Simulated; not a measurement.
# Relaxation around a Na interstitial in SrO

A Na interstitial in SrO, a crystal with space group Fm3̄m: charge state +1, in a supercell of 55 atoms. The atoms were relaxed with r²SCAN.

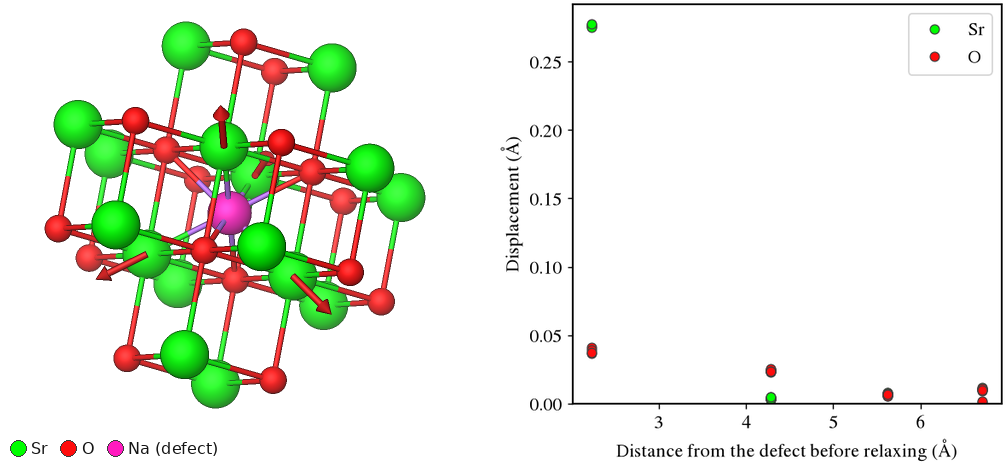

Left: the surroundings of the defect before relaxing, with arrows 5 times as long as the displacements. Right: how far each other atom moves.

The nearest neighbours of the Na atom are four Sr and four O. Some of them move toward it and others away: Sr from 2.23 Å to 2.51 Å; O from 2.23 Å to 2.20 Å. The largest displacement of another atom is 0.28 Å; beyond 5.5 Å, half the shortest distance between a defect and its periodic image, no atom moves by more than 0.02 Å.

Measured cost: 93 s on 4 threads of Arm Neoverse V2, shared host (relaxation of atoms, r2SCAN, NaSr27O27, 55 atoms, charge +1, k-mesh 1×1×1, cutoff 500 eV).
